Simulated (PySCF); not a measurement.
# methyl isopropyl ketone (C5H10O): NMR shifts at several levels of theory

How much do the NMR shifts of methyl isopropyl ketone (C5H10O) (`CC(=O)C(C)C`) depend on the level of theory, and what does each level cost?

Programs: PySCF 2.14.0, with density-fitted response routines of our own. Each step states its level of theory. These are calculated values for one molecule in the gas phase, unless marked as measured. Atoms count from 0, in the outputs and in this text.

**Experimental background.**

From Pretsch, Buehlmann, Badertscher, Structure Determination of Organic Compounds, 4th ed. (2009), for a solution: ¹³C shift of C3 against TMS 41.6 ppm; ¹³C shift of C4, C5 against TMS 18.2 ppm; ¹H shift of H9 against TMS 2.58 ppm; ¹H shift of H10, H11, H12, H13, H14, H15 against TMS 1.11 ppm.

How close the calculation comes is told below.

## 1. Starting geometry

16 atoms, charge 0, multiplicity 1; geometry from: MMFF94s.

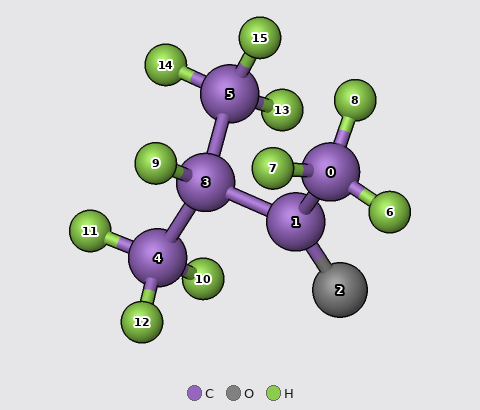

The starting geometry (carbon purple, oxygen grey, hydrogen green), atoms numbered.

## 2. Geometry optimisation at PBE0-D3(BJ)/def2-SVP

The job: settings as JSON, then the geometry in Å.

```
{"job": {"xc": "PBE0", "basis": "def2-SVP", "d3": "d3bj", "grid": 1, "kind": "geom"}, "charge": 0, "multiplicity": 1}
C      2.105571     0.367209     0.298098
C      0.952785    -0.423093    -0.268481
O      1.139575    -1.267435    -1.144748
C     -0.437196    -0.098285     0.270998
C     -1.395961    -1.265700     0.051118
C     -0.967071     1.169922    -0.387412
H      3.048756    -0.043210    -0.073705
H      2.102540     0.293116     1.388409
H      2.028229     1.412018    -0.010119
H     -0.344888     0.061001     1.352022
H     -1.551947    -1.462139    -1.015471
H     -2.371396    -1.057989     0.503284
H     -1.002074    -2.182797     0.502591
H     -1.023208     1.058108    -1.475947
H     -1.967903     1.414245    -0.016436
H     -0.315814     2.025030    -0.178960
```

Output:

```text
step   0  E = -271.27016823  max force = 0.026388
step   1  E = -271.27200005  max force = 0.007043
step   2  E = -271.27221535  max force = 0.001747
step   3  E = -271.27222267  max force = 0.001464
step   4  E = -271.27223784  max force = 0.000632
step   5  E = -271.27224393  max force = 0.000143
optimisation converged
```

Run time: 40 s. Hardware: 1 thread, shared host.

Relaxation path:

```
step  energy from step 0 (eV)  largest force component (eV/Å)
   0                   0.0000                          1.3569
   1                  -0.0498                          0.3622
   2                  -0.0557                          0.0898
   3                  -0.0559                          0.0753
   4                  -0.0563                          0.0325
   5                  -0.0565                          0.0074
```

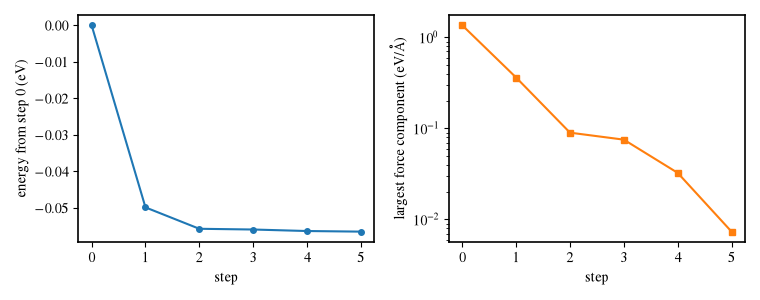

Energy and largest force along the relaxation.

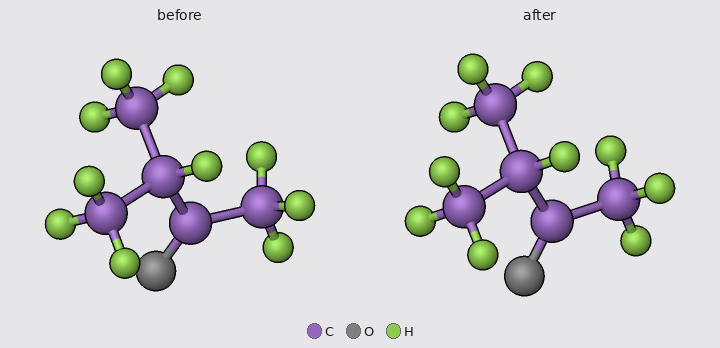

The geometry before (left) and after (right).

Distances of close pairs at the start and the end, largest changes first:

```
  bond  before (Å)  after (Å)  change (Å)
 C1–O2       1.231      1.208      -0.023
 C3–H9       1.097      1.106      +0.010
 C0–H8       1.092      1.101      +0.009
 C0–H7       1.093      1.101      +0.009
 C3–C5       1.524      1.532      +0.008
 C3–C4       1.527      1.520      -0.007
C5–H13       1.096      1.102      +0.006
C5–H14       1.095      1.100      +0.005
```

The end geometry stands in the next job.

```
                         at the end point                value
  point group (found at 0.08 Å tolerance)                   C1
rotational constants (GHz, main isotopes)  4.727, 3.010, 2.142
                        dipole moment (D)                 2.74
```

## 3. Nuclear shieldings: HF/pcSseg-1

The job: settings as JSON, then the geometry in Å.

```
{"job": {"kind": "nmr", "xc": "HF", "basis": "pcSseg-1", "pop": false}, "charge": 0, "multiplicity": 1}
C      2.086081     0.406762     0.250280
C      0.953575    -0.509611    -0.148430
O      1.156307    -1.514162    -0.787785
C     -0.454204    -0.114475     0.287650
C     -1.430892    -1.258434     0.072138
C     -0.899478     1.157402    -0.441387
H      3.037218    -0.022005    -0.088188
H      2.105181     0.544469     1.342839
H      1.956850     1.404878    -0.195592
H     -0.395101     0.122640     1.366522
H     -1.512833    -1.499806    -0.997893
H     -2.430450    -0.992851     0.447658
H     -1.096274    -2.172010     0.583564
H     -0.915125     0.994671    -1.530960
H     -1.917645     1.437326    -0.131739
H     -0.243211     2.015212    -0.233439
```

Level: GIAO HF/pcSseg-1 NMR shielding, non-relativistic, gas phase.

Output:

```text
final grid: 120968 points
cycle   1  E = -269.8328520654  dE =  1.075e+00  |g| = 7.730e-01  |ddm| = 3.222e+00
cycle   2  E = -269.9142263512  dE = -8.137e-02  |g| = 6.263e-01  |ddm| = 1.042e+00
cycle   3  E = -269.9841804948  dE = -6.995e-02  |g| = 7.408e-02  |ddm| = 5.535e-01
cycle   4  E = -269.9866017331  dE = -2.421e-03  |g| = 1.760e-02  |ddm| = 1.144e-01
cycle   5  E = -269.9867692054  dE = -1.675e-04  |g| = 7.989e-03  |ddm| = 4.115e-02
cycle   6  E = -269.9868122340  dE = -4.303e-05  |g| = 3.343e-03  |ddm| = 2.229e-02
cycle   7  E = -269.9868186827  dE = -6.449e-06  |g| = 9.649e-04  |ddm| = 9.066e-03
cycle   8  E = -269.9868192373  dE = -5.545e-07  |g| = 2.104e-04  |ddm| = 2.229e-03
cycle   9  E = -269.9868192588  dE = -2.156e-08  |g| = 5.736e-05  |ddm| = 3.296e-04
cycle  10  E = -269.9868192604  dE = -1.556e-09  |g| = 1.264e-05  |ddm| = 1.150e-04
cycle  11  E = -269.9868192605  dE = -7.276e-11  |g| = 2.796e-06  |ddm| = 2.829e-05
converged SCF energy = -269.9868192605

GIAO shielding tensors (ppm)
atom      isotropic    diamagn.    paramagn.     s11        s22        s33       span
  0 C      163.772     248.652     -84.880    142.804    154.487    194.025     51.221
  1 C      -22.518     249.969    -272.487   -123.434    -60.766    116.645    240.079
  2 O     -333.127     401.162    -734.289   -905.867   -466.295    372.781   1278.648
  3 C      153.939     248.630     -94.691    136.741    148.933    176.142     39.401
  4 C      172.974     244.279     -71.305    163.040    169.551    186.332     23.293
  5 C      171.110     246.576     -75.466    157.041    167.384    188.905     31.864
  6 H       29.572      28.678       0.894     25.392     27.918     35.405     10.013
  7 H       29.846      29.710       0.137     26.185     29.181     34.173      7.988
  8 H       29.349      30.012      -0.663     25.118     30.223     32.706      7.588
  9 H       29.990      33.451      -3.461     25.831     29.627     34.511      8.680
 10 H       30.377      30.213       0.164     27.018     27.884     36.228      9.209
 11 H       31.008      29.921       1.087     26.367     28.995     37.661     11.294
 12 H       30.425      29.864       0.562     26.116     27.660     37.500     11.384
 13 H       30.931      30.793       0.138     27.218     28.742     36.834      9.616
 14 H       30.523      30.498       0.025     26.135     28.463     36.972     10.837
 15 H       30.338      31.174      -0.835     25.555     29.049     36.411     10.856
```

Wall time 6.5 s (1 thread, shared host).

The references, computed at this level on geometries of the same kind, shield at (ppm): ¹H TMS 31.69, ¹³C TMS 190.8, ¹⁷O H2O 333.3. Their shielding less the atom's gives the shift. The references are single molecules in the gas phase, so shifts against H2O, NH3, PH3, H3PO4 or CFCl3 are not on the usual liquid scales and can be off by tens of ppm. Atoms listed in one row are averaged.

```
                       atoms                                  environment  σ (ppm)  δ (ppm)  measured
                          C1                       ketone carbonyl carbon    -22.5    213.4         –
                          C3                       sp3 CH α to a carbonyl    153.9     36.9      41.6
                          C0                methyl carbon α to a carbonyl    163.8     27.1         –
                      C4, C5                                methyl carbon    172.0     18.8      18.2
                  H6, H7, H8  hydrogen on a methyl carbon α to a carbonyl    29.59     2.10         –
                          H9        hydrogen on an sp3 CH α to a carbonyl    29.99     1.70      2.58
H10, H11, H12, H13, H14, H15                  hydrogen on a methyl carbon    30.60     1.09      1.11
                          O2                                ketone oxygen   -333.1    666.4         –
```

Measured data from: solution, not stated per compound (mostly CDCl3 or CCl4); Pretsch, Buehlmann, Badertscher, Structure Determination of Organic Compounds, 4th ed. (2009), against TMS.

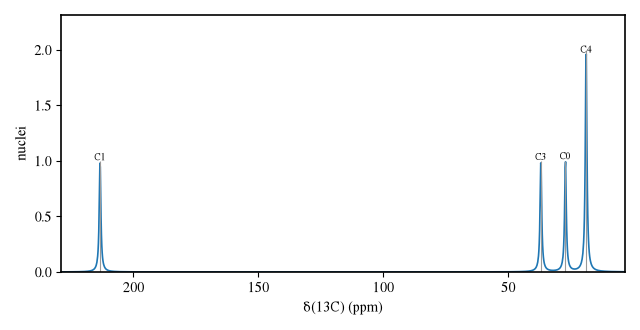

¹³C lines at the computed shifts, without couplings. Lines are broadened to a width of 0.78 ppm (Lorentzian).

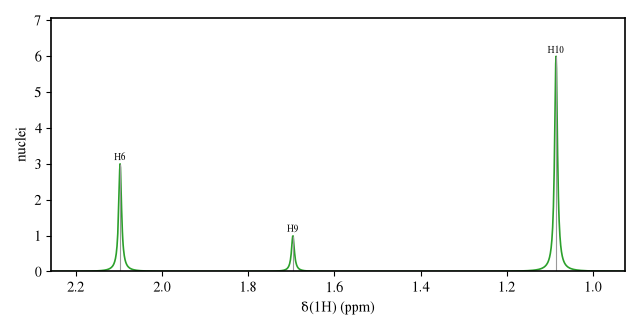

¹H lines at the computed shifts, without couplings. Lines are broadened to a width of 0.01 ppm (Lorentzian).

## 4. Shielding tensors: LDA/pcSseg-1

Settings changed since step 3:

```diff
@@ -1,2 +1,2 @@
-{"job": {"kind": "nmr", "xc": "HF", "basis": "pcSseg-1", "pop": false}, "charge": 0, "multiplicity": 1}
+{"job": {"kind": "nmr", "xc": "LDA", "basis": "pcSseg-1", "pop": false}, "charge": 0, "multiplicity": 1}
 C      2.086081     0.406762     0.250280
```

Method: GIAO LDA/pcSseg-1 NMR shielding, non-relativistic, gas phase.

Output:

```text
coarse grid: 12720 points
cycle   1  E = -269.0839896489  dE =  4.233e-01  |g| = 9.640e-01  |ddm| = 3.391e+00
cycle   2  E = -268.1652853908  dE =  9.187e-01  |g| = 2.250e+00  |ddm| = 4.679e+00
cycle   3  E = -269.2324387431  dE = -1.067e+00  |g| = 4.811e-01  |ddm| = 4.199e+00
cycle   4  E = -269.2837298224  dE = -5.129e-02  |g| = 9.324e-02  |ddm| = 4.690e-01
cycle   5  E = -269.2855078704  dE = -1.778e-03  |g| = 3.090e-02  |ddm| = 1.008e-01
cycle   6  E = -269.2857134046  dE = -2.055e-04  |g| = 1.095e-02  |ddm| = 3.904e-02
cycle   7  E = -269.2857423853  dE = -2.898e-05  |g| = 1.644e-03  |ddm| = 1.206e-02
cycle   8  E = -269.2857429960  dE = -6.108e-07  |g| = 4.310e-04  |ddm| = 2.369e-03
final grid: 120968 points
cycle   9  E = -269.3614487654  dE = -5.000e-05  |g| = 5.056e-03  |ddm| = 3.079e-02
cycle  10  E = -269.3614396547  dE =  9.111e-06  |g| = 7.945e-03  |ddm| = 1.066e-02
cycle  11  E = -269.3614552281  dE = -1.557e-05  |g| = 7.750e-04  |ddm| = 6.530e-03
cycle  12  E = -269.3614552987  dE = -7.062e-08  |g| = 5.203e-04  |ddm| = 8.864e-04
cycle  13  E = -269.3614553478  dE = -4.906e-08  |g| = 1.340e-04  |ddm| = 5.666e-04
cycle  14  E = -269.3614553516  dE = -3.814e-09  |g| = 2.753e-05  |ddm| = 1.723e-04
cycle  15  E = -269.3614553518  dE = -1.786e-10  |g| = 5.445e-06  |ddm| = 3.065e-05
converged SCF energy = -269.3614553518

GIAO shielding tensors (ppm)
atom      isotropic    diamagn.    paramagn.     s11        s22        s33       span
  0 C      151.170     253.703    -102.533    124.562    139.882    189.067     64.504
  1 C      -40.490     249.636    -290.126   -121.528    -88.611     88.669    210.197
  2 O     -359.051     400.446    -759.496   -991.558   -421.349    335.755   1327.313
  3 C      134.425     252.309    -117.884    111.417    129.586    162.272     50.856
  4 C      162.833     246.742     -83.909    151.771    156.332    180.397     28.626
  5 C      157.855     248.823     -90.969    136.387    154.115    183.062     46.675
  6 H       29.058      28.503       0.555     25.839     27.252     34.082      8.242
  7 H       28.778      29.632      -0.854     25.394     28.445     32.495      7.101
  8 H       28.071      30.090      -2.020     23.895     29.423     30.894      6.999
  9 H       28.401      32.902      -4.501     24.333     28.640     32.230      7.897
 10 H       29.821      30.038      -0.216     26.843     27.472     35.149      8.306
 11 H       30.287      29.212       1.075     26.190     28.504     36.167      9.977
 12 H       29.777      29.494       0.283     25.761     26.995     36.574     10.812
 13 H       30.050      30.432      -0.382     26.891     28.035     35.223      8.332
 14 H       29.624      29.776      -0.152     25.619     27.878     35.375      9.756
 15 H       29.391      30.694      -1.303     25.033     28.309     34.830      9.797
```

It took 19 s on 1 thread, shared host.

This run: δ C1 221.2, C3 46.3, C0 29.6, C4 20.4, H9 2.43, H6 2.19 ppm (means over like atoms).

## 5. NMR shieldings: PBE/pcSseg-1

Settings changed since step 4:

```diff
@@ -1,2 +1,2 @@
-{"job": {"kind": "nmr", "xc": "LDA", "basis": "pcSseg-1", "pop": false}, "charge": 0, "multiplicity": 1}
+{"job": {"kind": "nmr", "xc": "PBE", "basis": "pcSseg-1", "pop": false}, "charge": 0, "multiplicity": 1}
 C      2.086081     0.406762     0.250280
```

Level: GIAO PBE/pcSseg-1 NMR shielding, non-relativistic, gas phase.

Output:

```text
coarse grid: 12720 points
cycle   1  E = -271.1420991678  dE =  4.247e-01  |g| = 9.433e-01  |ddm| = 3.385e+00
cycle   2  E = -270.2335585460  dE =  9.085e-01  |g| = 2.232e+00  |ddm| = 4.489e+00
cycle   3  E = -271.2858101664  dE = -1.052e+00  |g| = 4.516e-01  |ddm| = 4.027e+00
cycle   4  E = -271.3316867820  dE = -4.588e-02  |g| = 9.762e-02  |ddm| = 4.510e-01
cycle   5  E = -271.3337048958  dE = -2.018e-03  |g| = 2.923e-02  |ddm| = 1.011e-01
cycle   6  E = -271.3338879614  dE = -1.831e-04  |g| = 1.080e-02  |ddm| = 3.619e-02
cycle   7  E = -271.3339160646  dE = -2.810e-05  |g| = 1.690e-03  |ddm| = 1.161e-02
cycle   8  E = -271.3339166971  dE = -6.325e-07  |g| = 4.213e-04  |ddm| = 2.257e-03
final grid: 120968 points
cycle   9  E = -271.3979883437  dE =  1.336e-06  |g| = 2.028e-02  |ddm| = 3.955e-02
cycle  10  E = -271.3975225756  dE =  4.658e-04  |g| = 5.213e-02  |ddm| = 5.597e-02
cycle  11  E = -271.3980632242  dE = -5.406e-04  |g| = 8.151e-03  |ddm| = 4.645e-02
cycle  12  E = -271.3980774677  dE = -1.424e-05  |g| = 6.071e-04  |ddm| = 6.974e-03
cycle  13  E = -271.3980775499  dE = -8.215e-08  |g| = 2.258e-04  |ddm| = 9.811e-04
cycle  14  E = -271.3980775621  dE = -1.218e-08  |g| = 3.498e-05  |ddm| = 2.178e-04
cycle  15  E = -271.3980775623  dE = -2.760e-10  |g| = 1.080e-05  |ddm| = 4.243e-05
converged SCF energy = -271.3980775623

GIAO shielding tensors (ppm)
atom      isotropic    diamagn.    paramagn.     s11        s22        s33       span
  0 C      151.222     252.492    -101.270    126.461    141.028    186.177     59.716
  1 C      -32.641     249.836    -282.477   -113.588    -74.936     90.601    204.190
  2 O     -339.184     400.642    -739.826   -942.810   -409.060    334.319   1277.129
  3 C      135.116     251.658    -116.542    114.782    130.474    160.092     45.310
  4 C      161.252     245.970     -84.718    150.649    155.148    177.960     27.311
  5 C      156.817     247.962     -91.145    137.261    152.663    180.527     43.265
  6 H       29.491      28.812       0.679     26.403     27.794     34.276      7.872
  7 H       29.167      30.023      -0.855     25.894     28.877     32.731      6.837
  8 H       28.505      30.483      -1.978     24.459     29.839     31.218      6.759
  9 H       28.861      33.382      -4.521     24.962     29.060     32.562      7.601
 10 H       30.138      30.447      -0.310     27.285     27.896     35.232      7.947
 11 H       30.624      29.549       1.074     26.705     28.901     36.265      9.560
 12 H       30.104      29.910       0.194     26.277     27.460     36.575     10.298
 13 H       30.413      30.863      -0.450     27.382     28.469     35.389      8.007
 14 H       29.992      30.115      -0.123     26.131     28.310     35.534      9.404
 15 H       29.745      31.126      -1.381     25.546     28.740     34.949      9.403
```

Run time: 24 s. Hardware: 1 thread, shared host.

Key values: δ C1 212.7, C3 44.9, C0 28.8, C4 21.0, H9 2.34, H6 2.14 ppm (means over like atoms).

## 6. NMR shieldings: BLYP/pcSseg-1

Settings changed since step 5:

```diff
@@ -1,2 +1,2 @@
-{"job": {"kind": "nmr", "xc": "PBE", "basis": "pcSseg-1", "pop": false}, "charge": 0, "multiplicity": 1}
+{"job": {"kind": "nmr", "xc": "BLYP", "basis": "pcSseg-1", "pop": false}, "charge": 0, "multiplicity": 1}
 C      2.086081     0.406762     0.250280
```

With the program's defaults for keys left out, this is: GIAO BLYP/pcSseg-1 NMR shielding, non-relativistic, gas phase.

Output:

```text
coarse grid: 12720 points
cycle   1  E = -271.3389498927  dE =  4.354e-01  |g| = 1.008e+00  |ddm| = 3.403e+00
cycle   2  E = -270.2464188079  dE =  1.093e+00  |g| = 2.414e+00  |ddm| = 5.198e+00
cycle   3  E = -271.4992958737  dE = -1.253e+00  |g| = 4.791e-01  |ddm| = 4.772e+00
cycle   4  E = -271.5495818901  dE = -5.029e-02  |g| = 1.303e-01  |ddm| = 5.053e-01
cycle   5  E = -271.5532936786  dE = -3.712e-03  |g| = 3.236e-02  |ddm| = 1.300e-01
cycle   6  E = -271.5535196272  dE = -2.259e-04  |g| = 1.289e-02  |ddm| = 4.188e-02
cycle   7  E = -271.5535593885  dE = -3.976e-05  |g| = 1.953e-03  |ddm| = 1.317e-02
cycle   8  E = -271.5535602493  dE = -8.608e-07  |g| = 4.480e-04  |ddm| = 2.648e-03
final grid: 120968 points
cycle   9  E = -271.6264129844  dE = -3.535e-05  |g| = 1.137e-02  |ddm| = 3.199e-02
cycle  10  E = -271.6263126577  dE =  1.003e-04  |g| = 2.435e-02  |ddm| = 2.660e-02
cycle  11  E = -271.6264358657  dE = -1.232e-04  |g| = 6.281e-03  |ddm| = 2.246e-02
cycle  12  E = -271.6264435873  dE = -7.722e-06  |g| = 4.171e-04  |ddm| = 5.286e-03
cycle  13  E = -271.6264436252  dE = -3.792e-08  |g| = 1.748e-04  |ddm| = 6.791e-04
cycle  14  E = -271.6264436325  dE = -7.251e-09  |g| = 3.159e-05  |ddm| = 1.727e-04
cycle  15  E = -271.6264436327  dE = -2.229e-10  |g| = 1.006e-05  |ddm| = 3.744e-05
converged SCF energy = -271.6264436327

GIAO shielding tensors (ppm)
atom      isotropic    diamagn.    paramagn.     s11        s22        s33       span
  0 C      146.335     251.613    -105.277    120.951    136.503    181.552     60.601
  1 C      -38.817     249.700    -288.517   -120.797    -81.675     86.021    206.818
  2 O     -340.649     401.717    -742.366   -938.936   -414.370    331.357   1270.293
  3 C      129.282     251.127    -121.845    109.337    124.744    153.764     44.427
  4 C      155.730     244.897     -89.167    144.835    149.548    172.806     27.971
  5 C      151.397     246.896     -95.499    131.681    146.891    175.619     43.938
  6 H       29.693      28.838       0.856     26.736     28.115     34.229      7.492
  7 H       29.341      30.261      -0.920     26.195     29.112     32.717      6.522
  8 H       28.692      30.800      -2.109     24.785     30.016     31.274      6.490
  9 H       29.056      33.532      -4.476     25.301     29.319     32.549      7.248
 10 H       30.263      30.646      -0.383     27.547     28.153     35.087      7.540
 11 H       30.764      29.604       1.160     27.027     29.135     36.128      9.101
 12 H       30.234      30.045       0.189     26.582     27.717     36.403      9.821
 13 H       30.558      31.088      -0.531     27.687     28.708     35.279      7.591
 14 H       30.132      30.170      -0.038     26.440     28.543     35.414      8.974
 15 H       29.890      31.372      -1.482     25.854     28.986     34.830      8.975
```

Run time: 24 s. Hardware: 1 thread, shared host.

Key values: δ C1 214.1, C3 46.0, C0 29.0, C4 21.8, H9 2.30, H6 2.12 ppm (means over like atoms).

## 7. Nuclear shieldings: BP86/pcSseg-1

Settings changed since step 6:

```diff
@@ -1,2 +1,2 @@
-{"job": {"kind": "nmr", "xc": "BLYP", "basis": "pcSseg-1", "pop": false}, "charge": 0, "multiplicity": 1}
+{"job": {"kind": "nmr", "xc": "BP86", "basis": "pcSseg-1", "pop": false}, "charge": 0, "multiplicity": 1}
 C      2.086081     0.406762     0.250280
```

Method: GIAO BP86/pcSseg-1 NMR shielding, non-relativistic, gas phase.

Output:

```text
coarse grid: 12720 points
cycle   1  E = -271.4932108119  dE =  4.278e-01  |g| = 9.462e-01  |ddm| = 3.387e+00
cycle   2  E = -270.5939919105  dE =  8.992e-01  |g| = 2.225e+00  |ddm| = 4.342e+00
cycle   3  E = -271.6388637490  dE = -1.045e+00  |g| = 4.378e-01  |ddm| = 3.880e+00
cycle   4  E = -271.6820829264  dE = -4.322e-02  |g| = 9.913e-02  |ddm| = 4.372e-01
cycle   5  E = -271.6841831340  dE = -2.100e-03  |g| = 2.831e-02  |ddm| = 9.802e-02
cycle   6  E = -271.6843550821  dE = -1.719e-04  |g| = 1.041e-02  |ddm| = 3.503e-02
cycle   7  E = -271.6843809347  dE = -2.585e-05  |g| = 1.640e-03  |ddm| = 1.153e-02
cycle   8  E = -271.6843815030  dE = -5.683e-07  |g| = 4.182e-04  |ddm| = 2.210e-03
final grid: 120968 points
cycle   9  E = -271.7501466613  dE = -4.952e-05  |g| = 8.779e-03  |ddm| = 3.503e-02
cycle  10  E = -271.7500656481  dE =  8.101e-05  |g| = 2.185e-02  |ddm| = 2.414e-02
cycle  11  E = -271.7501594405  dE = -9.379e-05  |g| = 3.626e-03  |ddm| = 1.999e-02
cycle  12  E = -271.7501623766  dE = -2.936e-06  |g| = 3.321e-04  |ddm| = 2.835e-03
cycle  13  E = -271.7501624087  dE = -3.209e-08  |g| = 1.142e-04  |ddm| = 5.757e-04
cycle  14  E = -271.7501623521  dE =  5.659e-08  |g| = 3.265e-05  |ddm| = 1.347e-04
cycle  15  E = -271.7501623524  dE = -2.515e-10  |g| = 7.181e-06  |ddm| = 3.197e-05
converged SCF energy = -271.7501623524

GIAO shielding tensors (ppm)
atom      isotropic    diamagn.    paramagn.     s11        s22        s33       span
  0 C      150.589     252.820    -102.231    126.037    140.379    185.352     59.315
  1 C      -33.010     250.092    -283.102   -113.301    -75.693     89.962    203.263
  2 O     -334.775     400.866    -735.641   -932.126   -406.644    334.444   1266.570
  3 C      134.635     252.049    -117.414    114.309    129.574    160.020     45.711
  4 C      160.853     246.324     -85.471    150.357    154.918    177.285     26.928
  5 C      156.468     248.392     -91.924    137.122    152.521    179.761     42.639
  6 H       29.525      28.851       0.674     26.411     27.854     34.310      7.899
  7 H       29.237      30.110      -0.872     25.981     28.945     32.786      6.804
  8 H       28.581      30.588      -2.008     24.567     29.884     31.292      6.725
  9 H       28.955      33.492      -4.537     25.105     29.156     32.602      7.497
 10 H       30.187      30.540      -0.353     27.336     27.954     35.271      7.935
 11 H       30.686      29.620       1.067     26.769     28.969     36.321      9.552
 12 H       30.163      29.978       0.186     26.347     27.531     36.612     10.264
 13 H       30.463      30.979      -0.516     27.416     28.533     35.440      8.024
 14 H       30.056      30.202      -0.145     26.206     28.372     35.590      9.384
 15 H       29.814      31.246      -1.432     25.626     28.811     35.005      9.379
```

It took 24 s on 1 thread, shared host.

Key values: δ C1 212.8, C3 45.1, C0 29.2, C4 21.1, H9 2.31, H6 2.15 ppm (means over like atoms).

(Continued in part 2 of 2.)
